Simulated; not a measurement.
# Single-point calculation of Al$_{3}$N

The run: single-point calculation of Al$_{3}$N (slab, 4 atoms in the cell). Method and program: DFT, LDA, plane waves, PAW, PAW set soft_1, no spin polarisation.

The structure derives from an entry of the Crystallography Open Database. Figures and captions count atoms from 1; the log counts them from 0 in places.

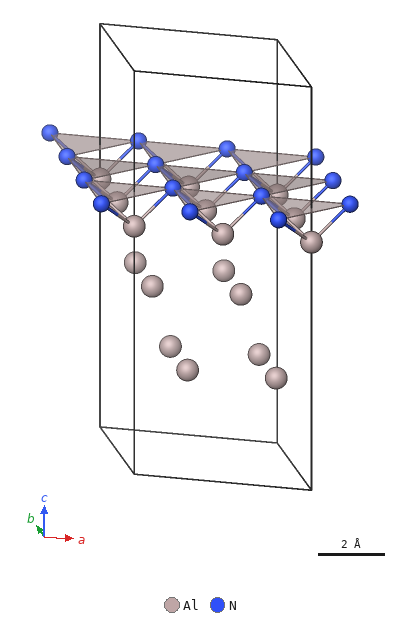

Figure 1. The input geometry (polyhedral view of the 2 × 2 repeat of the cell, with the vacuum cut short, seen slightly off an axis; polyhedra are completed across the faces of the cell).

The input:
```yaml
crystal:
  lattice:
    - [2.8567582919, 0.0, 0.0]
    - [-1.428379146, 2.4740252533, 0.0]
    - [0.0, 0.0, 20.1013781961]
  atoms:
    - { symbol: Al, position: [0.6666666667, 0.3333333333, 0.1989913309] }
    - { symbol: Al, position: [0.3333333333, 0.6666666667, 0.3134471576] }
    - { symbol: Al, position: [0.0, 0.0, 0.4278999237] }
    - { symbol: "N", position: [0.5, 0.3333333333, 0.481366055] }
kpoints:
  mp_grid: { grid: [9, 9, 1] }
hamiltonian:
  xc: lda
  pseudopotentials: { kind: paw, paw: { folder: soft_1 } }
scf:
  occupations: { method: fermi_dirac, width: 0.1 }
output:
  forces: true
  eigenvalues: true
efield:
  axis: 3
  dipole_correction: true
  ramp_width: 0.04
```

Launched with:
```bash
dft run input.yaml --threads 1 --pin off --max-ram 3072MiB --backend cpu --events-out ev --progress --plain --runs-dir out
```

Output:
```
Warning: [file] the record states the generating functional pbe (its physics header spells it `PBE`), which answers neither for hamiltonian.xc's functional nor for the lda family's — results may be inconsistent (PPs are generated against a specific XC)
Warning: [file] the record states the generating functional pbe (its physics header spells it `PBE`), which answers neither for hamiltonian.xc's functional nor for the lda family's — results may be inconsistent (PPs are generated against a specific XC)
Engine: dft, x86_64-unknown-linux-gnu
Pseudopotentials: kind: paw
Pseudopotential: Al, paw, valence charge 3, recommended cutoff 420 eV (normal), [file]
Pseudopotential: N, paw, valence charge 5, recommended cutoff 420 eV (normal), [file]
Functional definition: SPW92
  exchange = slater_x
  correlation = pw_c
Crystal: 4 atoms, lattice volume = 142.070 Å³
Basis set: ecut = 420 eV, 2791 PW (Γ)
Bands: 11, of which v1, the nominal top of the filled ones, is band 7 counted from 1 (6 counted from 0)
Symmetry: 1 space group operations
Space group: P1 (ITA 1), of the structure as read, at distance tolerance 5.2e-5 Å
k-points: 41 of 81 (time reversal used)
Non-local potential: Al, projectors of the file, l = 0: 2, l = 1: 2, l = 2: 1
Non-local potential: N, projectors of the file, l = 0: 2, l = 1: 2, l = 2: 1
PAW form: soft (Blöchl's): semilocal exchange-correlation on the pseudo side does not see the compensation charge
PAW frozen core: Al, regenerated for the run's functional, and the local potential with it (the file was generated under x = pbe(κ = 0.804, μ = 0.2195149727645171), c = pbe(β = 0.06672455060314922))
PAW frozen core: N, regenerated for the run's functional, and the local potential with it (the file was generated under x = pbe(κ = 0.804, μ = 0.2195149727645171), c = pbe(β = 0.06672455060314922))
PAW one-centre angular grid: Al, 110 points (default); XC on 64 Gauss nodes
PAW one-centre angular grid: N, 110 points (default); XC on 64 Gauss nodes
Initial density: superposition of atomic densities (neutral atoms: chi_scale 0, normalization atom)
Initial wavefunctions: pseudopotential atomic-orbital guess
Functional: x = slater, c = lda
SCF iter   1: F=—  HF=-1914.775279 eV  |F-HF|=—  |Δ(HF+E_count)|=         —  Δρ=8.42e-2  dr2=5.38e1  ethr=3.10e-3  p=0.000 e·Å  D=3.62e-7 V/Å  ΔV_dip=-0.00 eV  dr2_dipole=2.23e1  V_vac-E_F(+/−)=8.14/8.14 eV  ⟨swp⟩=9.1  Hψ=4209  notcnv=0
efield: sawtooth ramp at fractional position 0.8202 (placed from the atoms, in the widest stretch of the axis that holds none; the zero of the levels goes with the place), width 0.0400; the density the first Hamiltonian is built on has a dipole p = 0.000 e·Å; the dipole correction subtracts the counter field D = 3.62e-7 V/Å, which shifts the + side's vacuum level by -0.00 eV against the − side's; the planar-averaged density in the ramp window peaks in size at 3.9e-7 e/Å³
preconditioner: auto → LDOS  [insulator: Δε(μ)=0.476 eV  Ē_g=8.623 eV  σ=0.100 eV  W_gap=0.83  n_scr=10 (ndim 8)  ℏωp=11.3 eV  f_vac=0.494  D(μ)=0.33/eV (n_scr^D=4)  ε∞_Penn≈2.7  β→1.0]
SCF iter   2: F=—  HF=-1999.766399 eV  |F-HF|=—  |Δ(HF+E_count)|=    8.50e1  Δρ=2.75e-1  dr2=1.63e3  ethr=3.10e-3  p=-1.126 e·Å  D=-1.43e0 V/Å  ΔV_dip=28.82 eV  dr2_dipole=1.19e3  V_vac-E_F(+/−)=24.47/-4.35 eV  ⟨swp⟩=14.9  Hψ=4405  notcnv=0  defer=27  recentre
SCF iter   3: F=—  HF=-1911.596773 eV  |F-HF|=—  |Δ(HF+E_count)|=    8.82e1  Δρ=4.76e-2  dr2=2.68e1  ethr=3.10e-3  p=-0.059 e·Å  D=-7.45e-2 V/Å  ΔV_dip=1.50 eV  dr2_dipole=1.20e1  V_vac-E_F(+/−)=8.84/7.35 eV  ⟨swp⟩=6.3  Hψ=2856  notcnv=0
SCF iter   4: F=—  HF=-1911.258758 eV  |F-HF|=—  |Δ(HF+E_count)|=   3.38e-1  Δρ=4.90e-2  dr2=2.92e1  ethr=3.10e-3  p=0.060 e·Å  D=7.70e-2 V/Å  ΔV_dip=-1.55 eV  dr2_dipole=6.99e0  V_vac-E_F(+/−)=9.38/10.89 eV  ⟨swp⟩=4.4  Hψ=1472  notcnv=0
SCF iter   5: F=—  HF=-1910.428995 eV  |F-HF|=—  |Δ(HF+E_count)|=   8.30e-1  Δρ=2.63e-2  dr2=6.49e0  ethr=3.10e-3  p=-0.021 e·Å  D=-2.64e-2 V/Å  ΔV_dip=0.53 eV  dr2_dipole=1.29e0  V_vac-E_F(+/−)=9.02/8.46 eV  ⟨swp⟩=2.6  Hψ=925  notcnv=0
SCF iter   6: F=—  HF=-1910.157106 eV  |F-HF|=—  |Δ(HF+E_count)|=   2.72e-1  Δρ=6.40e-3  dr2=1.07e-1  ethr=3.10e-3  p=-0.095 e·Å  D=-1.21e-1 V/Å  ΔV_dip=2.44 eV  dr2_dipole=3.37e-2  V_vac-E_F(+/−)=8.71/6.26 eV  ⟨swp⟩=2.8  Hψ=865  notcnv=0
SCF iter   7: F=—  HF=-1910.140113 eV  |F-HF|=—  |Δ(HF+E_count)|=   1.70e-2  Δρ=3.05e-3  dr2=9.33e-2  ethr=7.66e-4  p=-0.113 e·Å  D=-1.43e-1 V/Å  ΔV_dip=2.88 eV  dr2_dipole=6.82e-2  V_vac-E_F(+/−)=8.59/5.70 eV  ⟨swp⟩=2.3  Hψ=799  notcnv=0  defer=1
SCF iter   8: F=—  HF=-1910.137725 eV  |F-HF|=—  |Δ(HF+E_count)|=   2.39e-3  Δρ=4.60e-3  dr2=2.15e-1  ethr=6.67e-4  p=-0.134 e·Å  D=-1.70e-1 V/Å  ΔV_dip=3.42 eV  dr2_dipole=4.40e-2  V_vac-E_F(+/−)=8.57/5.14 eV  ⟨swp⟩=1.6  Hψ=496  notcnv=0
SCF iter   9: F=—  HF=-1910.132072 eV  |F-HF|=—  |Δ(HF+E_count)|=   5.65e-3  Δρ=2.19e-3  dr2=4.87e-2  ethr=6.67e-4  p=-0.153 e·Å  D=-1.95e-1 V/Å  ΔV_dip=3.92 eV  dr2_dipole=9.38e-3  V_vac-E_F(+/−)=8.55/4.63 eV  ⟨swp⟩=1.3  Hψ=508  notcnv=0
SCF iter  10: F=—  HF=-1910.130484 eV  |F-HF|=—  |Δ(HF+E_count)|=   1.59e-3  Δρ=2.90e-4  dr2=3.77e-4  ethr=3.48e-4  p=-0.164 e·Å  D=-2.08e-1 V/Å  ΔV_dip=4.19 eV  dr2_dipole=5.96e-6  V_vac-E_F(+/−)=8.51/4.32 eV  ⟨swp⟩=1.2  Hψ=538  notcnv=0
SCF iter  11: F=—  HF=-1910.130572 eV  |F-HF|=—  |Δ(HF+E_count)|=   8.74e-5  Δρ=1.08e-4  dr2=2.98e-5  ethr=2.69e-6  p=-0.166 e·Å  D=-2.11e-1 V/Å  ΔV_dip=4.25 eV  dr2_dipole=2.63e-6  V_vac-E_F(+/−)=8.51/4.26 eV  ⟨swp⟩=2.6  Hψ=920  notcnv=0
SCF iter  12: F=—  HF=-1910.130576 eV  |F-HF|=—  |Δ(HF+E_count)|=   4.42e-6  Δρ=3.97e-5  dr2=2.83e-6  ethr=2.13e-7  p=-0.166 e·Å  D=-2.12e-1 V/Å  ΔV_dip=4.26 eV  dr2_dipole=2.16e-7  V_vac-E_F(+/−)=8.50/4.25 eV  ⟨swp⟩=2.6  Hψ=747  notcnv=0
SCF iter  13: F=—  HF=-1910.130578 eV  |F-HF|=—  |Δ(HF+E_count)|=   1.48e-6  Δρ=1.16e-5  dr2=4.00e-7  ethr=2.02e-8  p=-0.166 e·Å  D=-2.12e-1 V/Å  ΔV_dip=4.26 eV  dr2_dipole=2.62e-8  V_vac-E_F(+/−)=8.50/4.25 eV  ⟨swp⟩=2.3  Hψ=751  notcnv=0
SCF iter  14: F=-1910.130578 eV  HF=-1910.130578 eV  |F-HF|=2.64e-8  |Δ(HF+E_count)|=   1.14e-7  Δρ=3.66e-6  dr2=3.56e-8  ethr=7.14e-10  p=-0.166 e·Å  D=-2.12e-1 V/Å  ΔV_dip=4.26 eV  dr2_dipole=2.67e-9  V_vac-E_F(+/−)=8.50/4.24 eV  ⟨swp⟩=12.0  Hψ=3963  notcnv=0
SCF 1 converged in 14 iterations: F = -1910.130578 eV  dr2 = 3.56e-8
  greatest PAW one-centre occupation: 0.830 electrons in one spin orbital (limit 2), on the N atom at site 3 (counted from 0), in its partial waves of l = 0
```

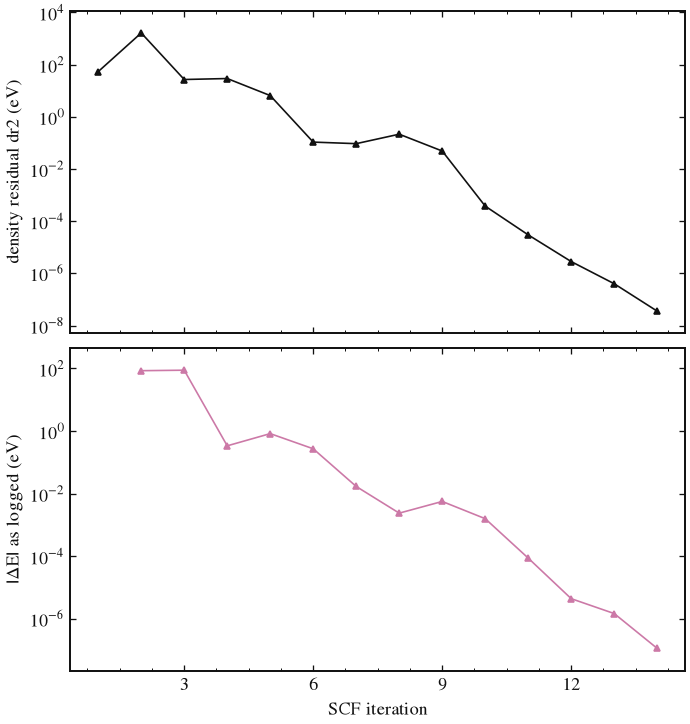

Figure 2. Convergence of the self-consistent field: density residual dr2 and size of the energy change against the SCF iteration. The residual falls unevenly and jumps up by a factor of two or more 2 times on the way down.

```
SCF converged after 14 iterations
Free energy (F): -1910.130578 eV
Harris-Foulkes:  -1910.130578 eV  (|F-HF|=2.64e-8)
Internal energy: -1910.040262 eV  (E = F + TS)
E sigma→0 (E₀):  -1910.085420 eV
Entropy (-TS):   -0.090316 eV (-22.579 meV/atom)
Fermi energy:    -1.027044 eV
Dipole field:    D = -0.211755 V/Å  (p = -0.166255 e·Å, saw-weighted, corrected)
Work function:   Φ+ = 8.5020 eV   Φ− = 4.2455 eV
Levels:          The Fermi level and band energies are counted from a zero that moves with the ramp; work functions are not
--- Per-component energies (eV) ---
  E_band       = -81.110618
  E_kinetic    = 192.615268
  E_local      = -3438.386668  (includes V_loc(G=0)·N_el)
  E_nonlocal   = 70.726182
  E_hartree    = 1642.346746
  E_xc         = -168.997648
  E_vxc        = -160.607534  (∫ρ·V_xc dr)
  E_paw        = -1454.072504  (= ΣΔE_a)
  E_vpaw       = -32.172991  (= ΣTr[D̂ρ^β])
  E_aug_tail   = 0.000746  (compensation charges beyond the density's cutoff)
  E_efield     = 0.017603  (sawtooth field / dipole correction)
  E_vefield    = 2.015973  (∫n·V_field dr)
  E_ewald      = 1245.462818
  E_core_change = 0.247194  (= ΣΔE_core)
  E_smearing   = -0.090316  (= −TS)
  E_closure    = -0.000000  (closes the sum)
  Σ components = -1910.130578   (vs F -1910.130578, Δ=0.00e0)
--- Forces (eV/Å), atoms counted from 1 ---
  atom   1  Al    -0.03547994    -0.00070365    -0.14520243
  atom   2  Al     0.00602865    -0.00269682    -0.15008101
  atom   3  Al    -3.87515120    -3.21225498     0.87215291
  atom   4  N      3.90466590     3.21567689    -0.57720923
  max |Σ_I F_I| component: 3.40e-4 eV/Å
--- Band table (eV; the first three rows and the last of 41) ---
  k-point 0: bands = ["-15.5287", "-11.4023", "-9.0273", "-5.8310", "-2.9454", "-0.8273", "-0.0313", "0.1944", "2.7186", "4.2804", "5.8771"]
  k-point 1: bands = ["-15.3488", "-11.1112", "-8.7497", "-5.5746", "-2.7487", "-1.4241", "-0.2509", "0.3797", "3.0128", "4.5735", "6.1596"]
  k-point 2: bands = ["-14.8473", "-10.2425", "-7.9292", "-4.8486", "-2.9003", "-2.1405", "-0.6405", "0.9217", "2.5834", "3.8447", "4.6170"]
  k-point 40: bands = ["-13.7708", "-7.6931", "-5.8566", "-4.7817", "-3.0022", "-2.3428", "-1.6984", "-0.7935", "0.1005", "2.1359", "2.7628"]
```

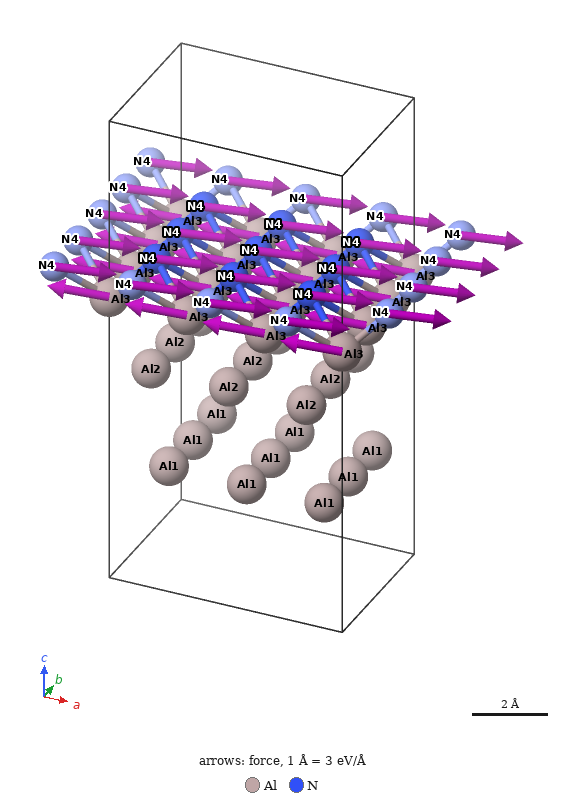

Figure 3. Forces on the atoms as pink arrows (ball-and-stick view of the 3 × 3 repeat of the cell, with the vacuum cut short, seen slightly off an axis; neighbours outside the cell are drawn fainter; atoms are numbered from 1 in the order of the input); the smallest are left out. The largest act on Al3 (5.11 eV/Å); N4 (5.09 eV/Å). The geometry is not a stationary point of this energy.

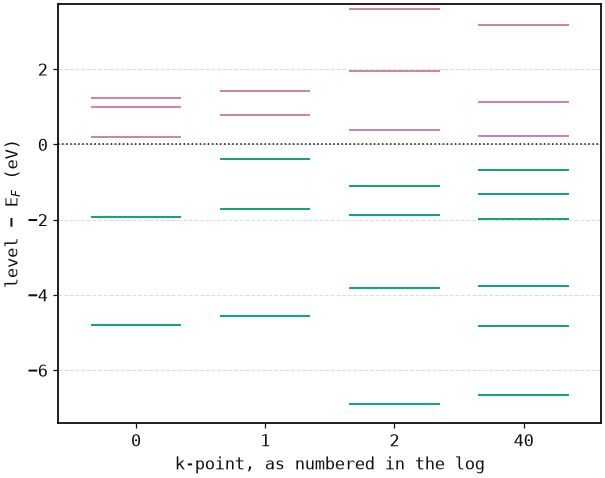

Figure 4. Kohn–Sham levels near the Fermi level (dotted) at the few k-points that the log prints; levels within 0.02 eV of each other stand side by side. The system is metallic on the full mesh.

Results in brief:

| quantity | value |
| --- | --- |
| outcome | converged |
| electrons treated | 14 |
| free energy | −1910.1306 eV |
| Fermi energy | −1.027 eV |
| gap on the k-point mesh | none (metallic) |
| largest force (length of the vector) | 5.108 eV/Å |
| hardware | 1 thread of Intel Xeon @ 2.50GHz (Skylake/Cascade Lake), 12 GiB of memory available, shared host |
| wall time | 15 s |
| peak memory | 0.38 GiB |

Settings chosen away from the usual ones: hamiltonian.xc set to lda (from pbe); scf.occupations.method set to fermi_dirac (from gaussian); basis.ecutwfc removed. Notes on the run: the PAW datasets were made with another functional.
